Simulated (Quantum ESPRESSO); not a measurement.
# MnSe: magnetism against volume, part 2 of 2

Wanted: the trend of the moments of MnSe with volume.

Quantum ESPRESSO 7.5; PBE with U = 4 eV on Mn d (ortho-atomic projectors); plane waves with GBRV 1.5 PBE potentials, no spin-orbit coupling.

So far, absolute magnetization (μB): step 3 (volume 0.92, antiferro q=(0,1/2,1/2) +-) 9.65.

The database entry behind the starting cell differs from later determinations by our own check (about 0.4 % short), so it need not match the best structure at ambient conditions.

## (6) What a mistake does

As a test, an input with a fault in it is run.

Input file pw.in:

```
&CONTROL
  calculation = 'scf'
  prefix = 'pwscf'
  outdir = './tmp'
  pseudo_dir = './pseudo'
  disk_io = 'nowf'
  tprnfor = .true.
  tstress = .true.
/
&SYSTEM
  ibrav = 0
  nat = 2
  ntyp = 2
  ecutwfc = 40
  ecutrho = 280
  nbnd = 19
  occupations = 'smearing'
  smearing = 'fd'
  degauss = 0.00367493
  nspin = 2
  starting_magnetization(1) = 0.3
  starting_magnetization(2) = 0
/
&ELECTRONS
  conv_thr = 4d-09
  electron_maxstep = 50
  mixing_beta = 0.3
/
ATOMIC_SPECIES
Mn     54.9380 mn_pbe_v1.5.uspp.F.UPF
Se     78.9710 se_pbe_v1.uspp.F.UPF
CELL_PARAMETERS angstrom
   0.0000000000    2.7200000000    2.7200000000
   2.7200000000    0.0000000000    2.7200000000
   2.7200000000    2.7200000000    0.0000000000
ATOMIC_POSITIONS crystal
Mn      0.0000000000    0.0000000000    0.0000000000
Se      0.5000000000    0.5000000000    0.5000000000
K_POINTS automatic
1 1 1 0 0 0
HUBBARD {ortho-atomic}
U Mn-3d 4.0000
```

Launch:

```sh
$ OMP_NUM_THREADS=1 mpirun -n 2 pw.x -in pw.in > pw.out
```

What it wrote:

```text
[banner, memory and clock lines left out]
Program PWSCF v.7.5 starts

     Message from routine setup:
     using ibrav=0 with symmetry is DISCOURAGED, use correct ibrav instead

     bravais-lattice index     =            0
     lattice parameter (alat)  =       7.2691  a.u.
     unit-cell volume          =     271.6022 (a.u.)^3
     number of atoms/cell      =            2
     number of atomic types    =            2
     number of electrons       =        21.00
     number of Kohn-Sham states=           19
     kinetic-energy cutoff     =      40.0000  Ry
     charge density cutoff     =     280.0000  Ry
     scf convergence threshold =      4.0E-09
     mixing beta               =       0.3000
     number of iterations used =            8  plain     mixing
     Exchange-correlation= SLA  PW   PBE  PBE
                           (   1   4   3   4   0   0   0)
     Hubbard projectors: ortho-atomic
     Hubbard parameters of DFT+U (Dudarev formulation) in eV:
     U(Mn-3d) =  4.0000

     Internal variables: lda_plus_u =T, lda_plus_u_kind = 0

     Internal variables: orbital_resolved =F, hub_pot_fix =F, apply_U = F

     [... lines left out ...]
     PseudoPot. # 1 for Mn read from file:
     mn_pbe_v1.5.uspp.F.UPF
     Pseudo is Ultrasoft + core correction, Zval = 15.0

     PseudoPot. # 2 for Se read from file:
     se_pbe_v1.uspp.F.UPF
     Pseudo is Ultrasoft + core correction, Zval =  6.0

     atomic species   valence    mass     pseudopotential
     Mn               15.00    54.93800     Mn( 1.00)
     Se                6.00    78.97100     Se( 1.00)

     Starting magnetic structure
     atomic species   magnetization
     Mn              0.300
     Se              0.000

     48 Sym. Ops., with inversion, found

   Cartesian axes

     site n.     atom                  positions (alat units)
         1        Mn     tau(   1) = (   0.0000000   0.0000000   0.0000000  )
         2        Se     tau(   2) = (   0.7071068   0.7071068   0.7071068  )

     number of k points=     1  Fermi-Dirac smearing, width (Ry)=  0.0037

     Dense  grid:    21595 G-vectors     FFT dimensions: (  40,  40,  40)

     Smooth grid:     9377 G-vectors     FFT dimensions: (  30,  30,  30)

     Check: negative core charge=   -0.000028
     Generating pointlists ...
     new r_m :   0.2917 (alat units)  2.1203 (a.u.) for type    1
     new r_m :   0.2917 (alat units)  2.1203 (a.u.) for type    2

     Initial potential from superposition of free atoms

     starting charge      20.4998, renormalised to      21.0000

     STARTING HUBBARD OCCUPATIONS:

     =================== HUBBARD OCCUPATIONS ===================
     ------------------------ ATOM    1 ------------------------
     Tr[ns(  1)] (up, down, total) =   5.00000  0.00000  5.00000
     Atomic magnetic moment for atom   1 =   5.00000
     [... lines left out ...]
     Number of occupied Hubbard levels =    5.0000

     Atomic wfc used for Hubbard projectors are orthogonalized

     Starting wfcs are   17 randomized atomic wfcs +    2 random wfcs

     Self-consistent Calculation

     iteration #  1     ecut=    40.00 Ry     beta= 0.30
     Davidson diagonalization with overlap
     ethr =  1.00E-02,  avg # of iterations =  6.0

     =================== HUBBARD OCCUPATIONS ===================
     ------------------------ ATOM    1 ------------------------
     Tr[ns(  1)] (up, down, total) =   4.86845  0.00000  4.86845
     Atomic magnetic moment for atom   1 =   4.86845
     [... lines left out ...]
     Number of occupied Hubbard levels =    4.8685

     total energy              =    -253.81060541 Ry
     estimated scf accuracy    <       1.27339844 Ry

     total magnetization       =     5.00 Bohr mag/cell
     absolute magnetization    =     5.02 Bohr mag/cell

     [... further iterations left out ...]

     iteration # 31     ecut=    40.00 Ry     beta= 0.30
     Davidson diagonalization with overlap
     ethr =  4.16E-11,  avg # of iterations =  2.0

     negative rho (up, down):  0.000E+00 5.763E-04

     Magnetic moment per site  (integrated on atomic sphere of radius R)
     atom   1 (R=0.292)  charge= 13.1195  magn=  4.6176
     atom   2 (R=0.292)  charge=  4.9357  magn= -0.0277

     End of self-consistent calculation

     =================== HUBBARD OCCUPATIONS ===================
     ------------------------ ATOM    1 ------------------------
     Tr[ns(  1)] (up, down, total) =   4.99622  0.06572  5.06194
     Atomic magnetic moment for atom   1 =   4.93050
     [... lines left out ...]
     Number of occupied Hubbard levels =    5.0619

     [... lines left out ...]
     the Fermi energy is    10.2549 ev

!    total energy              =    -253.98647556 Ry
     estimated scf accuracy    <          5.7E-10 Ry
     smearing contrib. (-TS)   =      -0.00241297 Ry
     internal energy E=F+TS    =    -253.98406259 Ry

     The total energy is F=E-TS. E is the sum of the following terms:
     one-electron contribution =    -137.98564027 Ry
     hartree contribution      =      76.27773937 Ry
     xc contribution           =     -56.80115261 Ry
     ewald contribution        =    -135.48501958 Ry
     Hubbard energy            =       0.01001049 Ry

     total magnetization       =     5.00 Bohr mag/cell
     absolute magnetization    =     5.10 Bohr mag/cell

     convergence has been achieved in  31 iterations

     negative rho (up, down):  0.000E+00 5.763E-04

     Forces acting on atoms (cartesian axes, Ry/au):

     atom    1 type  1   force =     0.00000000   -0.00000000    0.00000000
     atom    2 type  2   force =    -0.00000000    0.00000000   -0.00000000

     Total force =     0.000000     Total SCF correction =     0.000000

     Computing stress (Cartesian axis) and pressure

     negative rho (up, down):  0.000E+00 5.763E-04
          total   stress  (Ry/bohr**3)                   (kbar)     P=      439.88
   0.00299023  -0.00000000   0.00000000          439.88       -0.00        0.00
  -0.00000000   0.00299023   0.00000000           -0.00      439.88        0.00
   0.00000000   0.00000000   0.00299023            0.00        0.00      439.88
```

Wall time 5.5 s (2 MPI ranks of Intel Xeon 6975P-C (Granite Rapids), shared host); peak memory 0.2 GiB; 11 s of CPU time.

The run converged, but its input is faulty, so its numbers are not to be trusted.

The fault in the input: one k-point for a small cell.

Side by side:

```
                   quantity  this run  same start on sound input  difference
        largest moment (μB)    4.6176                     4.5702      0.0474
         magnetization (μB)     4.997                          5    -0.00300
absolute magnetization (μB)     5.098                          5      0.0980
```

## (7) The series

The runs not shown differ from these in the moved quantity alone.

States, by row:

```
volume        ferro +  antiferro q=(0,1/2,1/2) +-  no spin polarisation
  0.92  ferromagnetic           antiferromagnetic          non-magnetic
  0.96  ferromagnetic           antiferromagnetic          non-magnetic
     1  ferromagnetic           antiferromagnetic          non-magnetic
  1.04  ferromagnetic           antiferromagnetic          non-magnetic
  1.08  ferromagnetic           antiferromagnetic          non-magnetic
```

Largest site moment against volume:

```
volume (factor)  ferro + (μB)  antiferro q=(0,1/2,1/2) +- (μB)
         0.9200          4.50                             4.47
         0.9600          4.54                             4.51
         1.0000          4.57                             4.54
         1.0400           4.6                             4.58
         1.0800          4.63                             4.61
```

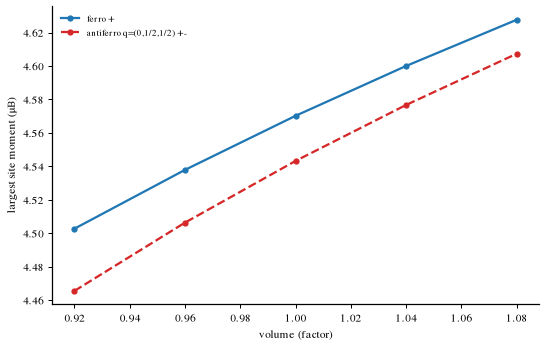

Largest site moment against volume.

Energy less that of the parallel start against volume; values in meV a seeded atom:

```
volume (factor)  antiferro q=(0,1/2,1/2) +-  no spin polarisation
         0.9200                       -26.0                  4283
         0.9600                       -18.8                  4478
         1.0000                       -13.5                  4648
         1.0400                       -9.54                  4797
         1.0800                       -6.55                  4926
```

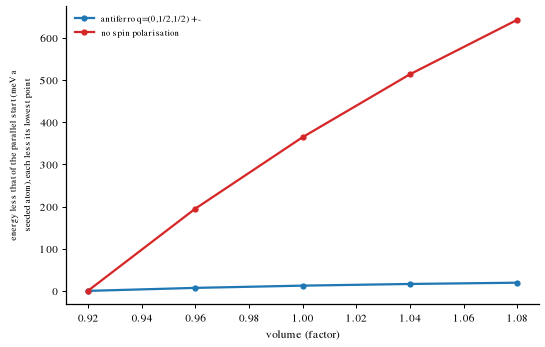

Energy less that of the parallel start against volume. Each curve is drawn from its own lowest point.

Energy over the lowest against volume; values in meV an atom:

```
volume (factor)  ferro +  antiferro q=(0,1/2,1/2) +-  no spin polarisation
         0.9200      116                         103                  2257
         0.9600     59.7                        50.2                  2299
         1.0000     24.7                        17.9                  2349
         1.0400     7.09                        2.32                  2405
         1.0800     3.28                           0                  2466
```

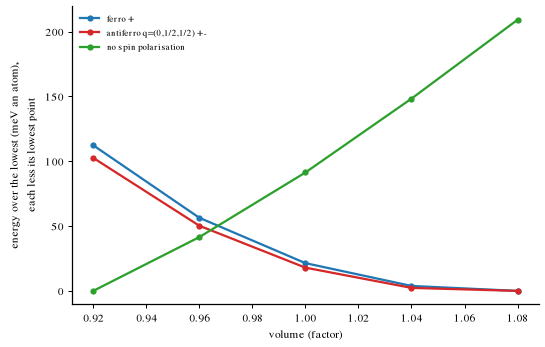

Energy over the lowest against volume. Each curve is drawn from its own lowest point.

## (8) Results

- moment, parallel start: 4.50 to 4.63 μB
- states met from these starts: antiferromagnetic and ferromagnetic

**Reading.** The moment of the parallel start goes from 4.50 μB at 0.92 to 4.63 μB at 1.08. The net moment of the cell goes from 5 to 5 μB. The radius of the spheres follows the nearest distance, so part of the change of the site moments is the spheres'. The largest moment of the start antiferro q=(0,1/2,1/2) +- lies between 4.47 and 4.61 μB. The start antiferro q=(0,1/2,1/2) +- lies under the parallel one at every finished point, by 6.55 to 26.0 meV a seeded atom.

[Logs and program files are shortened in this print: banners, set-up blocks, solver, clock and traceback lines can be left out without a mark of their own.]

[Logs are printed without paths, hosts, clocks, repeated set-up lines and the standing remarks that a program may print on its own settings, such as how far it seeks lower states.]

[Hosts, paths, dates, database ids (printed as entryN), source tags and the programs' standing remarks are cut or masked in the printed files.]

[Where a cell is said to come from a database of computed structures, the database is the Materials Project.]
